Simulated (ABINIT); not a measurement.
**CaF2 (Fluorite): G0W0 in ABINIT against the bands in the self-energy**

Wanted: the cheapest bands in the self-energy that holds the gap of CaF2 (Fluorite).

Main program and level: ABINIT 10.8.3; PBE and many-body steps on it, plane waves.

## (1) The structure

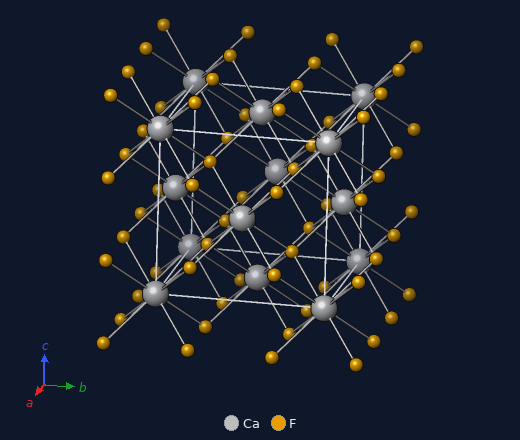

The starting structure, seen slightly off an axis (calcium light grey, fluorine orange). This picture shows the conventional cell, with its axes. Some periodic images of atoms are drawn too.

The cell and positions come from the Crystallography Open Database and are kept as given unless a step says otherwise.

## (2) Screening, 4×4×4 mesh, 273 bands, screening to 272.1 eV

This step: ABINIT 10.8.3; RPA screening on PBE, plane waves, norm-conserving pseudopotentials.

The RPA dielectric matrix is built and inverted for each q.

The input, run.abi:

```
acell 3*1.0 Angstrom
rprim 
  0.000000000000 2.731000000000 2.731000000000
  2.731000000000 0.000000000000 2.731000000000
  2.731000000000 2.731000000000 -0.000000000000
ntypat 2
znucl 20 9
natom 3
typat 1 2 2
xred 
  0.000000000000 0.000000000000 0.000000000000
  0.250000000000 0.250000000000 0.250000000000
  0.750000000000 0.750000000000 0.750000000000
pp_dirpath "pseudos"
pseudos "Ca.upf, F.upf"
ecut 36
ngkpt 4 4 4
nshiftk 1
shiftk 0 0 0
kptopt 1
chksymbreak 0
istwfk *1
occopt 1
irdwfk 1
optdriver 3
nband 273
ecuteps 10
inclvkb 2
awtr 1
symchi 1
indata_prefix "in"
outdata_prefix "out"
tmpdata_prefix "tmp"
```

The run is started by

```bash
$ OMP_NUM_THREADS=1 mpirun -n 8 abinit run.abi > log
```

What it wrote:

```text
.Version 10.8.3 of ABINIT. v10.8.2 released Aug 2026.

 Symmetries : space group Fm -3 m (#225); Bravais cF (face-center cubic)
[... echo of the input left out ...]
== DATASET  1 ==================================================================
-   mpi_nproc: 8, omp_nthreads: 1 (-1 if OMP is not activated)

--- !DatasetInfo
iteration_state: {dtset: 1, }
dimensions: {natom: 3, nkpt: 8, mband: 273, nsppol: 1, nspinor: 1, nspden: 1, mpw: 2874, }
cutoff_energies: {ecut:  36.0, pawecutdg:  -1.0, }
electrons: {nelect:   2.40000000E+01, charge:   0.00000000E+00, occopt:   1.00000000E+00, tsmear:   1.00000000E-02, }

 SCREENING: Calculation of the susceptibility and dielectric matrices

 Based on a program developped by R.W. Godby, V. Olevano, G. Onida, and L. Reining.
 Incorporated in ABINIT by V. Olevano, G.-M. Rignanese, and M. Torrent.
.Using double precision arithmetic ; gwpc =  8

[... cell and pseudopotentials left out ...]
--------------------------------------------------------------------------------

 ==== K-mesh for the wavefunctions ====
 Number of points in the irreducible wedge :     8
[... list of points left out ...]
 Together with 48 symmetry operations and time-reversal symmetry
 yields    64 points in the full Brillouin Zone.

 ==== Q-mesh for the screening function ====
 Number of points in the irreducible wedge :     8
[... list of points left out ...]
 Together with 48 symmetry operations and time-reversal symmetry
 yields    64 points in the full Brillouin Zone.

 setmesh: FFT mesh size selected  =    30x   30x   30
          total number of points  =        27000

 vcoul_init : cutoff-mode = AUXILIARY_FUNCTION
 q-points for optical limit:   1
     1)      0.000010    0.000020    0.000030

- screening: taking advantage of time-reversal symmetry
- Maximum band index for partially occupied states nbvw = 12
- Remaining bands to be divided among processors   nbcw = 261
- Number of bands treated by each node ~32

 Number of electrons calculated from density =   24.0000; Expected =   24.0000
 average of density, n =  0.087301
 r_s =    1.3984
 omega_plasma =   28.5013 [eV]

 calculating chi0 at frequencies [eV] :
  1    0.000000E+00    0.000000E+00
  2    0.000000E+00    2.850135E+01

--------------------------------------------------------------------------------
  q-point number  1        q = ( 0.000000, 0.000000, 0.000000) [r.l.u.]
--------------------------------------------------------------------------------
[... chi0 elements left out ...]
 For q-point:  0.000010 0.000020 0.000030
  dielectric constant =   2.1769
  dielectric constant without local fields =   2.3659

  Average fulfillment of the sum rule on Im[epsilon] for q-point    1 :     83.00  [%]
[... wings left out ...]
  q-point number  2        q = ( 0.250000, 0.000000, 0.000000) [r.l.u.]
--------------------------------------------------------------------------------
[... chi0 elements left out ...]
  Average fulfillment of the sum rule on Im[epsilon] for q-point    2 :     87.44  [%]

 [... 6 further q-points ...]
```

Run time: 53 s. Hardware: 8 MPI ranks of Arm Neoverse V2, shared host; peak memory 2.1 GiB.

This step gave:

```yaml
eps_infinity_with_local_fields_on_this_mesh_along_the_program_s_q_direction: 2.177
the_same_without_local_fields: 2.366
plasma_frequency: 28.50 eV
plane_waves_in_the_screening_matrix: 411
```

Local fields lower ε∞ by 8 %. On a Γ-centred mesh this coarse the value itself is usually too large, while a short band sum pulls it down.

## (3) 20 bands

This step: G0W0 on PBE, plane waves, norm-conserving pseudopotentials.

Edit run.abi of step 2 so:

```diff
@@ -24,8 +24,17 @@
 irdwfk 1
-optdriver 3
-nband 273
+optdriver 4
+nband 20
+gwcalctyp 0
+ecutsigx 36
+symsigma 1
+nkptgw 2
+kptgw 
+  0.5000000000 0.5000000000 0.0000000000
+  0.0000000000 0.0000000000 0.0000000000
+bdgw 
+  10 14
+  10 15
 ecuteps 10
-inclvkb 2
-awtr 1
-symchi 1
+irdscr 1
+ppmodel 1
 indata_prefix "in"
```

What it wrote:

```text
.Version 10.8.3 of ABINIT. v10.8.2 released Aug 2026.

 Symmetries : space group Fm -3 m (#225); Bravais cF (face-center cubic)
[... echo of the input left out ...]
== DATASET  1 ==================================================================
-   mpi_nproc: 8, omp_nthreads: 1 (-1 if OMP is not activated)

--- !DatasetInfo
iteration_state: {dtset: 1, }
dimensions: {natom: 3, nkpt: 8, mband: 20, nsppol: 1, nspinor: 1, nspden: 1, mpw: 2874, }
cutoff_energies: {ecut:  36.0, pawecutdg:  -1.0, }
electrons: {nelect:   2.40000000E+01, charge:   0.00000000E+00, occopt:   1.00000000E+00, tsmear:   1.00000000E-02, }

 SIGMA: Calculation of the GW corrections

 Based on a program developped by R.W. Godby, V. Olevano, G. Onida, and L. Reining.
 Incorporated in ABINIT by V. Olevano, G.-M. Rignanese, and M. Torrent.
.Using double precision arithmetic ; gwpc =  8

[... cell and pseudopotentials left out ...]
--------------------------------------------------------------------------------

 ==== K-mesh for the wavefunctions ====
 Number of points in the irreducible wedge :     8
[... list of points left out ...]
 Together with 48 symmetry operations and time-reversal symmetry
 yields    64 points in the full Brillouin Zone.

 ==== Q-mesh for screening function ====
 Number of points in the irreducible wedge :     8
[... list of points left out ...]
 Together with 48 symmetry operations and time-reversal symmetry
 yields    64 points in the full Brillouin Zone.

 vcoul_init : cutoff-mode = AUXILIARY_FUNCTION
 q-points for optical limit:   1
     1)      0.000010    0.000020    0.000030
 setmesh: FFT mesh size selected  =    40x   40x   40
          total number of points  =        64000

 Number of electrons calculated from density =   24.0000; Expected =   24.0000
 average of density, n =  0.087301
 r_s =    1.3984
 omega_plasma =   28.5013 [eV]

 === KS Band Gaps ===
  >>>> For spin  1
   Minimum direct gap =   7.5850 [eV], located at k-point      :   0.0000  0.0000  0.0000
   Fundamental gap    =   7.3322 [eV], Top of valence bands at :   0.5000  0.5000  0.0000
                                       Bottom of conduction at :   0.0000  0.0000  0.0000
 SIGMA fundamental parameters:
 PLASMON POLE MODEL  1
 number of plane-waves for SigmaX                 2741
 number of plane-waves for SigmaC and W            411
 number of plane-waves for wavefunctions          2741
 number of bands                                    20
 number of independent spin polarizations            1
 number of spinorial components                      1
 number of k-points in IBZ                           8
 number of q-points in IBZ                           8
 number of symmetry operations                      48
 number of k-points in BZ                           64
 number of q-points in BZ                           64
 number of frequencies for dSigma/dE                 9
 frequency step for dSigma/dE [eV]                0.25
 number of omega for Sigma on real axis              0
 max omega for Sigma on real axis  [eV]           0.00
 zcut for avoiding poles [eV]                     0.10

 EPSILON^-1 parameters (SCR file):
 dimension of the eps^-1 matrix on file            411
 dimension of the eps^-1 matrix used               411
 number of plane-waves for wavefunctions          2741
 number of bands                                   273
 number of q-points in IBZ                           8
 number of frequencies                               2
 number of real frequencies                          1
 number of imag frequencies                          1

 matrix elements of self-energy operator (all in [eV])

 Perturbative Calculation

--- !SelfEnergy_ee
iteration_state: {dtset: 1, }
kpoint     : [   0.500,    0.500,    0.000, ]
spin       : 1
KS_gap     :    8.145
QP_gap     :   12.411
Delta_QP_KS:    4.266
data: !SigmaeeData |
     Band     E0 <VxcDFT>   SigX SigC(E0)      Z dSigC/dE  Sig(E)    E-E0       E
       10   0.851 -22.573 -30.056   6.371   0.823  -0.215 -23.489  -0.916  -0.065
       11   0.851 -22.573 -30.056   6.371   0.823  -0.215 -23.489  -0.916  -0.065
       12   1.210 -23.182 -30.691   6.491   0.823  -0.215 -24.020  -0.838   0.372
       13   9.354 -13.312  -7.380  -2.080   0.890  -0.124  -9.884   3.428  12.782
       14  10.751 -15.901  -8.397  -2.405   0.888  -0.126 -11.373   4.528  15.279

--- !SelfEnergy_ee
iteration_state: {dtset: 1, }
kpoint     : [   0.000,    0.000,    0.000, ]
spin       : 1
KS_gap     :    7.585
QP_gap     :   10.387
Delta_QP_KS:    2.802
data: !SigmaeeData |
     Band     E0 <VxcDFT>   SigX SigC(E0)      Z dSigC/dE  Sig(E)    E-E0       E
       10   0.957 -22.744 -30.279   6.417   0.824  -0.214 -23.665  -0.921   0.036
       11   0.957 -22.744 -30.279   6.417   0.824  -0.214 -23.665  -0.921   0.036
       12   0.957 -22.744 -30.279   6.417   0.824  -0.214 -23.665  -0.921   0.036
       13   8.542  -9.286  -5.096  -2.107   0.903  -0.108  -7.405   1.881  10.423
       14  10.399 -14.763  -7.258  -2.504   0.891  -0.123 -10.309   4.454  14.854
       15  10.399 -14.763  -7.258  -2.504   0.891  -0.123 -10.309   4.454  14.854

== END DATASET(S) ==============================================================
================================================================================

 -outvars: echo values of variables after computation  --------
           etotal      0.0000000000E+00
            nband          20
             nkpt           8
          spgroup         225
 [... the other variables as echoed above ...]

 Calculation completed.
```

Elapsed: 4.5 s, on 8 MPI ranks; peak memory 1.6 GiB.

Numbers from this step:

| Item | Value |
| --- | --- |
| G0W0 gap on the points computed | 10.05 eV |
| starting gap on the mesh | 7.332 eV |
| k of the valence top | 0.5, 0.5, 0 |
| k of the conduction bottom | 0, 0, 0 |
| Z at the valence top | 0.823 |
| Z at the conduction bottom | 0.903 |
| least direct G0W0 gap on the computed points | 10.39 eV |

## (4) 35 bands

Edit run.abi of step 3 so:

```diff
@@ -25,3 +25,3 @@
 optdriver 4
-nband 20
+nband 35
 gwcalctyp 0
```

What it wrote:

```text
.Version 10.8.3 of ABINIT. v10.8.2 released Aug 2026.

 Symmetries : space group Fm -3 m (#225); Bravais cF (face-center cubic)
[... echo of the input left out ...]
== DATASET  1 ==================================================================
-   mpi_nproc: 8, omp_nthreads: 1 (-1 if OMP is not activated)

--- !DatasetInfo
iteration_state: {dtset: 1, }
dimensions: {natom: 3, nkpt: 8, mband: 35, nsppol: 1, nspinor: 1, nspden: 1, mpw: 2874, }
cutoff_energies: {ecut:  36.0, pawecutdg:  -1.0, }
electrons: {nelect:   2.40000000E+01, charge:   0.00000000E+00, occopt:   1.00000000E+00, tsmear:   1.00000000E-02, }

 SIGMA: Calculation of the GW corrections

 Based on a program developped by R.W. Godby, V. Olevano, G. Onida, and L. Reining.
 Incorporated in ABINIT by V. Olevano, G.-M. Rignanese, and M. Torrent.
.Using double precision arithmetic ; gwpc =  8

[... cell and pseudopotentials left out ...]
--------------------------------------------------------------------------------

 ==== K-mesh for the wavefunctions ====
 Number of points in the irreducible wedge :     8
[... list of points left out ...]
 Together with 48 symmetry operations and time-reversal symmetry
 yields    64 points in the full Brillouin Zone.

 ==== Q-mesh for screening function ====
 Number of points in the irreducible wedge :     8
[... list of points left out ...]
 Together with 48 symmetry operations and time-reversal symmetry
 yields    64 points in the full Brillouin Zone.

 vcoul_init : cutoff-mode = AUXILIARY_FUNCTION
 q-points for optical limit:   1
     1)      0.000010    0.000020    0.000030
 setmesh: FFT mesh size selected  =    40x   40x   40
          total number of points  =        64000

 Number of electrons calculated from density =   24.0000; Expected =   24.0000
[...]
number of omega for Sigma on real axis              0
 max omega for Sigma on real axis  [eV]           0.00
 zcut for avoiding poles [eV]                     0.10

 EPSILON^-1 parameters (SCR file):
 dimension of the eps^-1 matrix on file            411
 dimension of the eps^-1 matrix used               411
 number of plane-waves for wavefunctions          2741
 number of bands                                   273
 number of q-points in IBZ                           8
 number of frequencies                               2
 number of real frequencies                          1
 number of imag frequencies                          1

 matrix elements of self-energy operator (all in [eV])

 Perturbative Calculation

--- !SelfEnergy_ee
iteration_state: {dtset: 1, }
kpoint     : [   0.500,    0.500,    0.000, ]
spin       : 1
KS_gap     :    8.145
QP_gap     :   12.288
Delta_QP_KS:    4.143
data: !SigmaeeData |
     Band     E0 <VxcDFT>   SigX SigC(E0)      Z dSigC/dE  Sig(E)    E-E0       E
       10   0.851 -22.573 -30.056   5.867   0.818  -0.222 -23.895  -1.323  -0.472
       11   0.851 -22.573 -30.056   5.867   0.818  -0.222 -23.895  -1.323  -0.472
       12   1.210 -23.182 -30.691   5.987   0.818  -0.223 -24.427  -1.244  -0.035
[...]
--- !SelfEnergy_ee
iteration_state: {dtset: 1, }
kpoint     : [   0.000,    0.000,    0.000, ]
spin       : 1
KS_gap     :    7.585
QP_gap     :   10.200
Delta_QP_KS:    2.615
data: !SigmaeeData |
     Band     E0 <VxcDFT>   SigX SigC(E0)      Z dSigC/dE  Sig(E)    E-E0       E
[...]
14  10.399 -14.763  -7.258  -3.163   0.881  -0.135 -10.937   3.826  14.225
       15  10.399 -14.763  -7.258  -3.163   0.881  -0.135 -10.937   3.826  14.225

== END DATASET(S) ==============================================================
================================================================================

 -outvars: echo values of variables after computation  --------
           etotal      0.0000000000E+00
            nband          35
             nkpt           8
          spgroup         225
 [... the other variables as echoed above ...]

 Calculation completed.
```

It took 5.9 s on 8 MPI ranks; peak memory 1.6 GiB; 47 s of CPU time.

Numbers from this step:

```yaml
g0w0_gap_on_the_points_computed: 9.851 eV
starting_gap_on_the_mesh: 7.332 eV
k_of_the_valence_top: 0.5, 0.5, 0
k_of_the_conduction_bottom: 0, 0, 0
z_at_the_valence_top: 0.818
z_at_the_conduction_bottom: 0.893
least_direct_g0w0_gap_on_the_computed_points: 10.20 eV
```

(Part 1 of 2 ends here.)

[Paths, hosts, dates, memory and timing lines, banners, echoed tables and standing remarks are left out of the program output.]

[Logs are printed without paths, hosts, clocks, repeated set-up lines and the standing remarks that a program may print on its own settings, such as how far it seeks lower states.]

[Runs of the session that timed out or met a known fault of the program may be left out.]

[Hosts, paths, dates, database ids (printed as entryN), source tags and the programs' standing remarks are cut or masked in the printed files.]

[G0W0 gaps are taken among the corrected bands and points alone; a level outside them can change the order at an edge.]

[Where the unnamed code stands beside ABINIT at settings called matched, ABINIT's density can come from a denser mesh and the files from another edition; pairs whose starting gaps differed by over 0.03 eV were left out, so agreement reads better than it is.]
